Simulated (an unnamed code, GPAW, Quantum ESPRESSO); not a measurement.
# Angle-resolved view of monolayer P, part 2 of 7

How far below the vacuum do the levels of monolayer P lie, and where along the normal do they sit?

unnamed code, Quantum ESPRESSO 7.5 and GPAW 26.7.0; DFT, PBE, plane-wave PAW, default files, scalar-relativistic (the session's first sound run).

So far, ionisation potential, upper face (eV): step 3 (relaxation) 4.90.

## 4. Layer-resolved bands, DOS and potential

The main run: bands along the zone's path, the projected DOS and the planar potential.

The input, input.yaml:

```yaml
crystal:
  lattice:
    - [4.4211038504, 0.0, 0.0]
    - [0.0, 3.3059929524, 0.0]
    - [0.0, 0.0, 17.13076816]
  atoms:
    - { symbol: P, position: [0.4179076636, 0.0, 0.5618927012] }
    - { symbol: P, position: [0.0820923364, 0.5, 0.5618927012] }
    - { symbol: P, position: [0.9179076636, 0.5, 0.4381072988] }
    - { symbol: P, position: [0.5820923364, 0.0, 0.4381072988] }
kpoints:
  mp_grid: { grid: [6, 8, 1] }
scf:
  occupations: { method: fermi_dirac, width: 0.02 }
  n_extra_bands: 8
hamiltonian:
  xc: pbe
  pseudopotentials: { kind: paw }
output:
  forces: true
  write_potential: true
  volumetric_format: []
  efg: { contact_densities: true }
  dos:
    projected: true
    de: 0.05
    e_range: [-30, 12]
    method: { smearing: { sigma: 0.12, scheme: gaussian } }
  eigenstates:
    kpoints:
      - [0.5, 0.0, 0.0]
      - [0.45, 0.0, 0.0]
      - [0.4, 0.0, 0.0]
      - [0.35, 0.0, 0.0]
      - [0.3, 0.0, 0.0]
      - [0.25, 0.0, 0.0]
      # [... 40 more points ...]
      - [0.5, 0.07142857, 0.0]
      - [0.5, 0.03571429, 0.0]
    e_range: [-8.0, 6.0]
    unfold:
      supercell_matrix: [[1, 0, 0], [0, 1, 0], [0, 0, 1]]
      layers:
        axis: 3
        edges: [0.20461, 0.40892, 0.464975, 0.535025, 0.59108, 0.79539]
```

Started as:

```
$ dft run input.yaml --threads 4 --pin off --max-ram 12288MiB --backend cpu --events-out ev --progress --plain --runs-dir out
```

Numbers of over 12 decimals in the logs are rounded to 6 here.

The log of the run:

```text
[...]
Crystal: 4 atoms, lattice volume = 250.386 Å³
Basis set: ecut = 420 eV, 4949 PW (Γ), exchange–correlation on 60×48×240 points (8 copies of the dense FFT grid, shifted against one another)
Bands: 18, of which v1, the nominal top of the filled ones, is band 10 counted from 1 (9 counted from 0)
Symmetry: 8 space group operations
[...]
k-points: 20 of 48
[...]
SCF iter   1: F=—  HF=-3022.628136 eV  |F-HF|=—  |Δ(HF+E_count)|=         —  Δρ=1.56e-3  dr2=8.01e-3  ethr=1.77e-3  ⟨swp⟩=10.7  Hψ=3128  notcnv=0
[...]
SCF iter   6: F=-3022.627759 eV  HF=-3022.627759 eV  |F-HF|=1.49e-9  |Δ(HF+E_count)|=   3.83e-7  Δρ=9.66e-7  dr2=5.42e-9  ethr=5.00e-10  ⟨swp⟩=18.2  Hψ=3351  notcnv=0
SCF 1 converged in 6 iterations: F = -3022.627759 eV  dr2 = 5.42e-9
[...]
NSCF: frozen V_eff on 48 k-points
SCF converged after 6 iterations
Free energy (F): -3022.627759 eV
[...]
Internal energy: -3022.627759 eV  (E = F + TS)
E sigma→0 (E₀):  -3022.627759 eV
Fermi energy:    -0.874644 eV
[...]
--- Forces (eV/Å), atoms counted from 1 ---
  atom   1  P     -0.00206520    -0.00000000     0.09612222
  atom   2  P      0.00206520     0.00000000     0.09612222
  atom   3  P     -0.00206520    -0.00000000    -0.09612222
  atom   4  P      0.00206520     0.00000000    -0.09612222
  max |Σ_I F_I| component: 4.16e-17 eV/Å
[...]
atom   1  P  V_zz =    -8.106577   η = 0.0744   by run symmetry: allowed
            electrostatic potential = -1483.978525 V   contact ρ = 16026.255463 e/Å³
  atom   2  P  V_zz =    -8.106577   η = 0.0744   by run symmetry: allowed
            electrostatic potential = -1483.978525 V   contact ρ = 16026.255463 e/Å³
  atom   3  P  V_zz =    -8.106577   η = 0.0744   by run symmetry: allowed
            electrostatic potential = -1483.978525 V   contact ρ = 16026.255463 e/Å³
  atom   4  P  V_zz =    -8.106577   η = 0.0744   by run symmetry: allowed
            electrostatic potential = -1483.978525 V   contact ρ = 16026.255463 e/Å³
--- Band table (eV; the first three rows and the last of 20) ---
  k-point 0: bands = [... 6 lower, -4.7894, -3.1188, -3.0700, -1.2462, -0.5049, 0.2440, 1.3993, 2.1669, ... 4 higher]
  k-point 1: bands = [... 6 lower, -5.6284, -3.8556, -3.0317, -1.3075, -0.3263, 1.2488, 1.6354, 2.6002, ... 4 higher]
  k-point 2: bands = [... 6 lower, -5.3137, -4.1935, -2.9423, -1.7335, -0.0072, 0.1958, 1.9766, 2.3686, ... 4 higher]
  k-point 19: bands = [... 6 lower, -6.1408, -6.1408, -2.5693, -2.5693, 1.1555, 1.1555, 3.0392, 3.0392, ... 4 higher]
```

Wall time 3.8 s (4 threads of Intel Xeon Platinum 8488C (Sapphire Rapids), shared host); peak memory 0.61 GiB.

This step gave:

```
free energy                                                         : -3022.6278 eV
Fermi energy                                                        : -0.8746 eV
gap on the k-mesh                                                   : 0.7413 eV
share of occupied states in no projected shell                      : 0.0168 of the occupied states in the window
ionisation potential, upper face                                    : 4.906 eV
upper vacuum level less the lowest empty level (Kohn–Sham affinity) : 4.165 eV
ionisation potential, lower face                                    : 4.906 eV
```

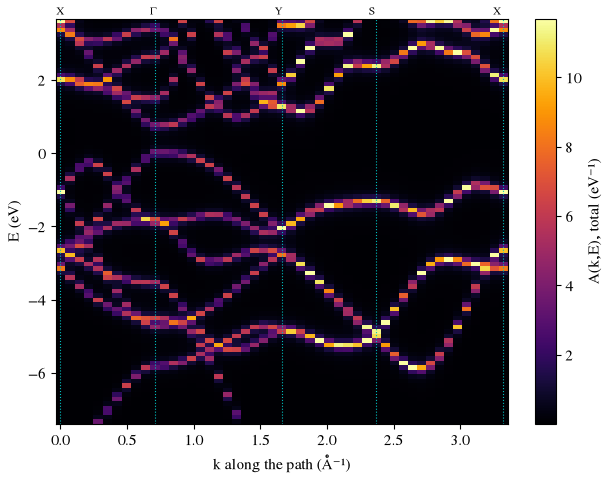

A(k,E), total over k along the path and E. Zero: valence-band maximum.

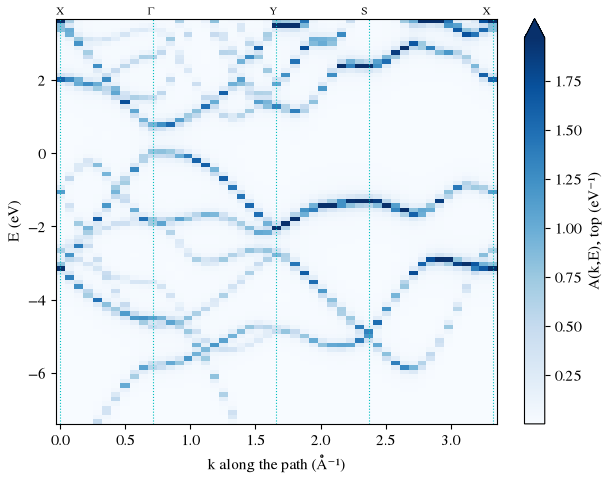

A(k,E), top over k along the path and E. Zero: valence-band maximum.

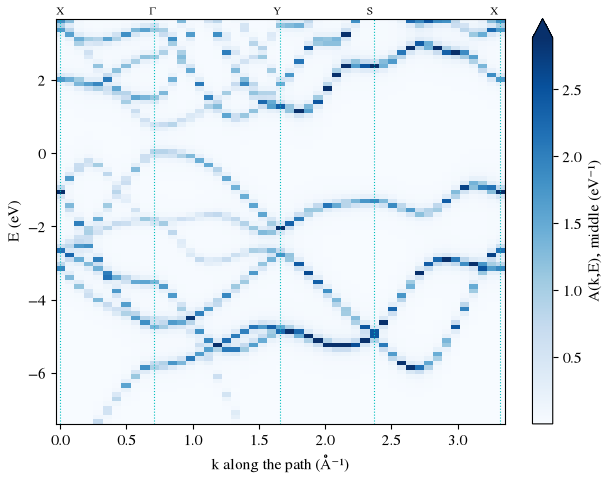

A(k,E), middle over k along the path and E. Zero: valence-band maximum.

Peaks of A(k,E) at the labelled points: for each region the eleven nearest the zero at most, each over 6 % of that point's highest, and the highest may be left out; weight and spread sum the levels within three half widths or 0.3 eV, so near peaks share levels. Peaks of the spectral function, the first 40 of 75 rows:

```csv
point,weight on,E (eV),A (1/eV),weight near the peak,rms spread of levels (eV)
X,total,-3.11,12.85,2,0
X,total,-2.63,12.88,2,0
X,total,-1.05,12.64,2,0
X,total,2.03,12.66,2,0
X,total,3.41,13.36,4,0.097
X,total,3.59,13.4,4,0.097
X,top,-3.11,3.076,0.483,0
X,top,-2.63,0.85,0.128,0
X,top,-1.05,1.215,0.192,0
X,top,2.03,1.86,0.294,0
X,top,3.41,1.274,0.68,0.084
X,top,3.59,3.282,0.68,0.084
X,middle,-3.11,2.998,0.467,0
X,middle,-2.63,2.784,0.432,0
X,middle,-1.05,4.22,0.668,0
X,middle,2.03,1.993,0.315,0
X,middle,3.41,2.56,0.674,0.096
X,middle,3.59,1.944,0.674,0.096
Γ,total,-4.71,6.77,2,0.1
Γ,total,-4.51,6.752,2,0.1
Γ,total,-3.55,6.343,1,0
Γ,total,-1.85,10.31,2,0.024
Γ,total,-0.01,6.243,1,0
Γ,total,0.73,6.207,1,0
Γ,total,1.49,6.423,1,0
Γ,total,2.65,6.336,1,0
Γ,total,3.41,6.437,1,0
Γ,top,-4.71,0.707,0.272,0.096
Γ,top,-4.51,1.132,0.272,0.096
Γ,top,-3.55,0.352,0.055,0
Γ,top,-1.87,1.422,0.263,0.023
Γ,top,-0.01,1.45,0.233,0
Γ,top,0.73,1.598,0.259,0
Γ,top,1.49,0.687,0.106,0
Γ,top,2.65,0.671,0.106,0
Γ,top,3.41,0.31,0.046,0
Γ,middle,-4.71,2.036,0.388,0.078
Γ,middle,-4.51,0.592,0.388,0.078
Γ,middle,-3.55,1.68,0.266,0
Γ,middle,-1.85,1.082,0.209,0.024
```

The DOS has structure finer than the step of the table below, so its rows give means over 2 eV, whole bins alone (the curve runs from -17.0 to 5.05 eV). Peaks (eV: height): total -9.2: 3.46, -3.4: 4.35, 1.8: 3.73, 2.6: 4.33, 2.9: 4.00, 3.6: 3.92, 4.5: 4.17; P 3p -5.1: 2.80, -3.4: 3.79, -1.6: 2.80, 1.8: 2.69, 2.6: 3.16, 2.9: 2.79, 3.6: 3.02; P 3s -14.4: 1.04, -13.1: 1.15, -12.6: 1.71, -12.0: 1.47, -9.8: 1.29, -9.2: 2.06, -8.6: 1.20.

The DOS by E, zero at the valence-band maximum; means over each step; values in states/eV/cell:

```
E (eV)  total   P 3p    P 3s
   -14  0.928  0.242   0.682
   -12  0.977  0.264   0.707
   -10   1.05  0.404   0.635
    -8  0.655  0.299   0.348
    -6   1.31   1.12   0.167
    -4   2.26   1.91   0.305
    -2   2.22   1.90   0.266
     0  0.586  0.495  0.0689
     2   2.58   1.86   0.330
     4   2.77   1.72   0.176
```

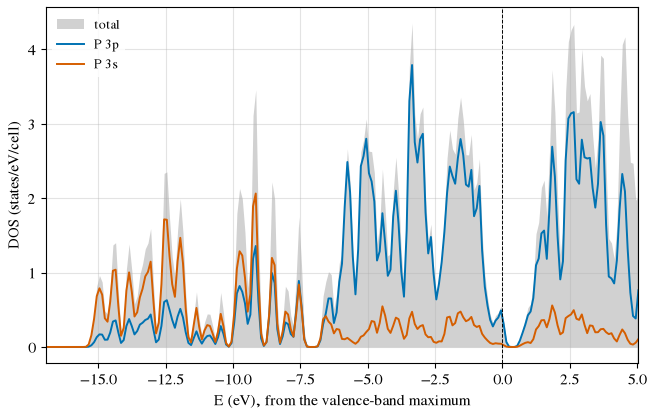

DOS, plotted against E.

This run's widths, added to any smearing of the DOS itself: Gaussian 0.45 eV, Lorentzian 0.2 eV plus 0.08 an eV of depth. Intensity against binding energy, zero at the valence-band maximum; values in % of the maximum within 13 eV:

```
binding energy (eV)  21.2 eV  40.8 eV  1486.7 eV  5414.7 eV  8047.8 eV
                0.0     17.6     17.3       16.7       10.6       9.67
                2.5     67.8     65.1       61.0       37.3       33.5
                5.0     78.7     76.9       73.9       46.7       42.3
                7.5     18.6     31.0       49.3       46.6       46.0
               10.0     18.1     41.5       74.3       74.3       73.9
               12.5        -     49.7       96.5       99.7       99.7
               15.0        -     23.1       46.0       48.0       48.1
```

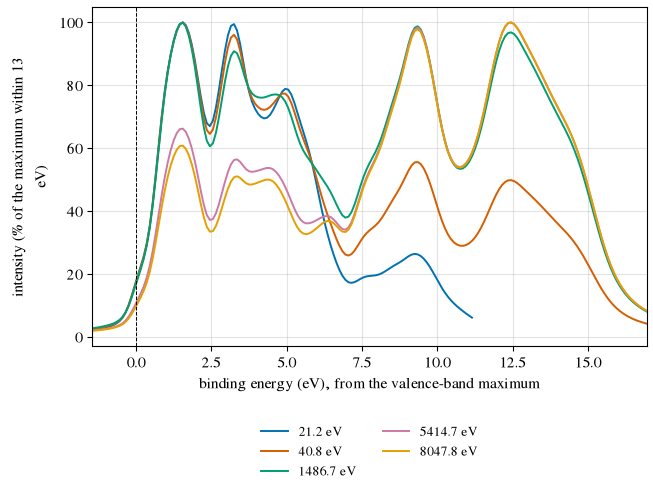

Intensity, plotted against binding energy.

Maxima picked by a test of local sharpness, so broad peaks and shoulders can be missing; peaks within 0.45 eV of a curve's cut are left out. Valence peaks, by row:

| photon energy (eV) | binding energy (eV) | height (% of the maximum within 13 eV) | main shell | its share (%) |
| --- | --- | --- | --- | --- |
| 21.2 | 9.278 | 26.35 | P 3p | 79.1 |
| 21.2 | 4.978 | 78.93 | P 3p | 97.55 |
| 21.2 | 3.228 | 99.59 | P 3p | 97.73 |
| 21.2 | 1.528 | 100 | P 3p | 97.08 |
| 40.8 | 12.43 | 49.82 | P 3s | 78.23 |
| 40.8 | 9.328 | 55.63 | P 3s | 67.68 |
| 40.8 | 4.928 | 77.44 | P 3p | 82.92 |
| 40.8 | 3.228 | 96.1 | P 3p | 84.67 |
| 40.8 | 1.528 | 100 | P 3p | 81.13 |
| 1487 | 12.43 | 96.83 | P 3s | 92.16 |
| 1487 | 9.328 | 98.79 | P 3s | 87.26 |
| 1487 | 4.628 | 77.07 | P 3p | 54.14 |
| 1487 | 3.278 | 90.89 | P 3p | 62.43 |
| 1487 | 1.528 | 100 | P 3p | 56.81 |
| 5415 | 12.43 | 100 | P 3s | 97.45 |
| 5415 | 9.328 | 98.37 | P 3s | 95.69 |
| 5415 | 6.328 | 38.42 | P 3s | 83.59 |
| 5415 | 4.378 | 53.71 | P 3s | 75.29 |
| 5415 | 3.328 | 56.49 | P 3s | 66.56 |
| 5415 | 1.528 | 66.28 | P 3s | 71.16 |
| 8048 | 12.43 | 100 | P 3s | 98.22 |
| 8048 | 9.328 | 97.83 | P 3s | 96.98 |
| 8048 | 6.378 | 36.84 | P 3s | 88.75 |
| 8048 | 4.378 | 50.01 | P 3s | 81.5 |
| 8048 | 3.328 | 51.07 | P 3s | 74.21 |
| 8048 | 1.528 | 60.86 | P 3s | 78.11 |

From the valence-band maximum. Table of planar mean, electrostatic potential by z:

```csv
z (Å),"planar mean, electrostatic potential (eV)"
0,4.91
1,4.91
2,4.91
3,4.91
4,4.90
5,4.87
6,4.24
7,-7.31
8,-8.47
9,-5.28
10,-10.6
11,3.92
12,4.86
13,4.90
14,4.91
15,4.91
16,4.91
```

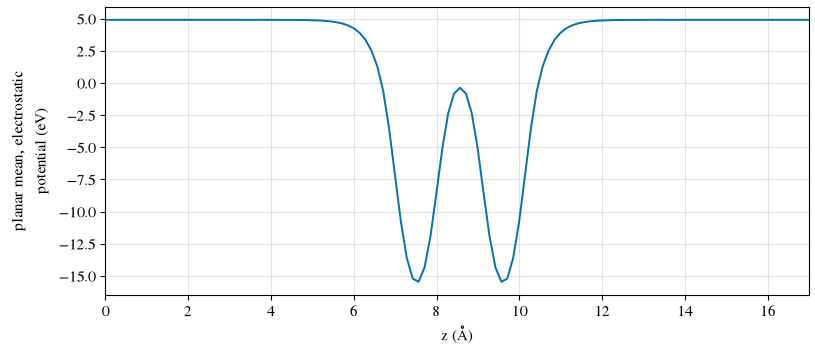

Planar mean, electrostatic potential, plotted against z.

The intensity has structure finer than the step of the table below, so its rows give means over 1 eV, whole bins alone (the curve runs from -17.0 to 1.45 eV). Peaks (eV: height): P K-beta -3.3: 99.9, -1.6: 98.7; P K-beta, E along x -3.3: 111, -1.7: 99.2; P K-beta, E along y -5.1: 89.3, -3.4: 92.7; P K-beta, E along z -1.4: 153; P L2,3 -12.4: 99.9, -9.4: 99.3, -4.5: 42.2, -1.6: 51.8.

Shapes are the site's partial DOS without matrix elements, which overweights lines from ligand s bands. The intensity by emission energy less the core level's binding energy, zero at the valence-band maximum; means over each step; values in % of the unpolarised maximum:

```
emission energy less the core level's binding energy (eV)  P K-beta  P K-beta, E along x  P K-beta, E along y  P K-beta, E along z  P L2,3
                                                      -16      2.95                 3.07                 2.93                 2.85    16.0
                                                      -15      6.11                 6.50                 6.05                 5.78    45.5
                                                      -14      10.1                 11.1                 10.9                 8.19    70.1
                                                      -13      13.1                 14.1                 15.3                 9.84    89.1
                                                      -12      13.4                 12.4                 17.7                 10.2    87.3
                                                      -11      12.0                 10.1                 16.9                 8.88    51.4
                                                      -10      17.8                 16.1                 23.6                 13.5    70.1
                                                       -9      22.6                 24.6                 22.7                 20.5    85.8
                                                       -8      20.5                 22.2                 19.9                 19.3    53.7
                                                       -7      23.4                 24.8                 22.6                 22.8    30.9
                                                       -6      51.2                 51.6                 60.6                 41.4    26.4
                                                       -5      77.5                 77.7                 86.0                 68.7    30.2
                                                       -4      80.2                 83.3                 79.1                 78.1    38.3
                                                       -3      91.5                  100                 84.0                 90.4    30.9
                                                       -2      88.1                 88.6                 60.6                  115    35.9
                                                       -1      77.1                 77.4                 26.9                  127    36.4
                                                        0      24.0                 23.7                 7.50                 40.6    5.92
```

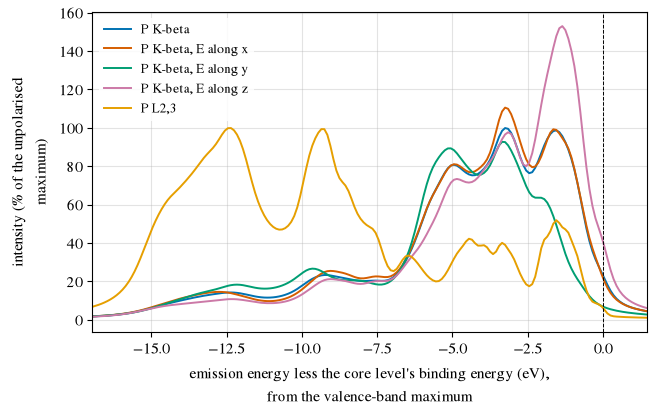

Intensity against emission energy less the core level's binding energy.

Shapes are the site's partial DOS without matrix elements, which overweights lines from ligand s bands. Emission peaks, by row:

```
               line  energy (eV)  height (%)
           P K-beta       -12.38        14.2
           P K-beta       -9.228       23.32
           P K-beta       -4.978       80.79
           P K-beta       -3.228         100
           P K-beta       -1.578       98.74
P K-beta, E along x       -12.73       14.51
P K-beta, E along x       -9.028       25.44
P K-beta, E along x       -4.928       81.07
P K-beta, E along x       -3.228       110.7
P K-beta, E along x       -1.628       99.41
P K-beta, E along y       -12.18       18.28
P K-beta, E along y       -9.628       26.63
P K-beta, E along y       -5.078       89.41
P K-beta, E along y       -3.328       92.88
P K-beta, E along z       -9.028       21.15
P K-beta, E along z       -4.878       73.36
P K-beta, E along z       -3.128       97.72
P K-beta, E along z       -1.378       153.1
             P L2,3       -12.38         100
             P L2,3       -9.278       99.62
             P L2,3       -6.478       33.53
             P L2,3       -4.428       42.33
             P L2,3       -3.978       38.89
             P L2,3       -3.328       40.11
             P L2,3       -1.578       51.85
```

Recipe: projected DOS times atomic cross section and asymmetry factor (unpolarised light, 54.7° from the beam), occupied states only, Fermi edge at 300 K, a Lorentzian width of 0.2 eV growing by 0.08 eV per eV of binding energy, and a resolution of 0.45 eV. Each atom is damped by exp[−depth/(λ cos θ)], θ = 0° from the normal, λ from the universal curve. Curves are cut 10 eV under the photon energy, above any shell that the free atom's threshold puts out of reach, or at the lower edge of the window: 11.2 eV at 21.2 eV, 17 eV at 40.8 eV, 17 eV at 1486.7 eV, 17 eV at 5414.7 eV and 17 eV at 8047.8 eV. Matrix elements of the solid and inelastic losses aren't modelled, nor non-dipole terms, which matter above 3 keV.

How the area divides among the shells (%):

| shell | 21.2 eV | 40.8 eV | 1486.7 eV | 5414.7 eV | 8047.8 eV |
| --- | --- | --- | --- | --- | --- |
| P 3s | 5.3 | 41.2 | 69.6 | 88.2 | 91.5 |
| P 3p | 94.7 | 58.8 | 30.4 | 11.8 | 8.5 |

Cross sections used, in Mb an electron:

```
shell  21.2 eV  40.8 eV  1486.7 eV  5414.7 eV  8047.8 eV
 P 3s    0.075     0.21     7.5e-4     3.1e-5     1.1e-5
 P 3p     0.40     0.15     1.6e-4     2.0e-6     4.8e-7
```

Regions along c: top from 10.1 to 13.6 Å, middle from 8.0 to 9.2 Å. The middle region lies between layers and holds no atom.

States with weight above 0.08 nearest the zero at X of the zone, within the window kept, -7.4 to 3.7 eV (levels that the program groups as degenerate share a row):

| E (eV) | weight, total | weight, top | weight, middle |
| --- | --- | --- | --- |
| -3.11 | 2.00 | 0.48 | 0.47 |
| -2.63 | 2.00 | 0.13 | 0.43 |
| -1.04 | 2.00 | 0.19 | 0.67 |
| 2.04 | 2.00 | 0.29 | 0.32 |
| 3.40 | 2.00 | 0.17 | 0.39 |
| 3.60 | 2.00 | 0.51 | 0.28 |

States with weight above 0.08 nearest the zero at Γ of the zone, within the window kept, -7.4 to 3.7 eV (levels that the program groups as degenerate share a row):

| E (eV) | weight, total | weight, top | weight, middle |
| --- | --- | --- | --- |
| -4.71 | 1.00 | 0.10 | 0.32 |
| -4.51 | 1.00 | 0.17 | 0.07 |
| -3.54 | 1.00 | 0.06 | 0.27 |
| -1.87 | 1.00 | 0.17 | 0.09 |
| -1.82 | 1.00 | 0.09 | 0.12 |
| 0.00 | 1.00 | 0.23 | 0.25 |
| 0.74 | 1.00 | 0.26 | 0.14 |
| 1.49 | 1.00 | 0.11 | 0.25 |
| 2.65 | 1.00 | 0.11 | 0.19 |
| 3.41 | 1.00 | 0.05 | 0.31 |

States with weight above 0.08 nearest the zero at Y of the zone, within the window kept, -7.4 to 3.7 eV (levels that the program groups as degenerate share a row):

```csv
E (eV),"weight, total","weight, top","weight, middle"
-4.82,2.00,0.15,0.72
-2.74,2.00,0.22,0.44
-2.04,2.00,0.44,0.50
1.30,2.00,0.24,0.43
1.93,2.00,0.24,0.34
3.53,2.00,0.49,0.28
```

States with weight above 0.08 nearest the zero at S of the zone, within the window kept, -7.4 to 3.7 eV (levels that the program groups as degenerate share a row):

| E (eV) | weight, total | weight, top | weight, middle |
| --- | --- | --- | --- |
| -5.03 | 2.00 | 0.22 | 0.47 |
| -4.89 | 2.00 | 0.24 | 0.43 |
| -1.32 | 2.00 | 0.49 | 0.34 |
| 2.40 | 2.00 | 0.46 | 0.53 |

The largest force component on a free atom is 0.096 eV/Å. The relaxation held a dispersion term that this run leaves out, so the two needn't agree; the term doesn't enter the levels.

(Continued in part 3 of 7.)

[Logs are printed without paths, hosts, clocks, repeated set-up lines and the standing remarks that a program may print on its own settings, such as how far it seeks lower states.]

[Hosts, paths, dates, database ids (printed as entryN), source tags and the programs' standing remarks are cut or masked in the printed files.]

[Maps of the electrostatic potential energy from the unnamed code leave out the sawtooth potential of an applied field or a dipole correction, so their vacuum need not be flat; work functions include it.]
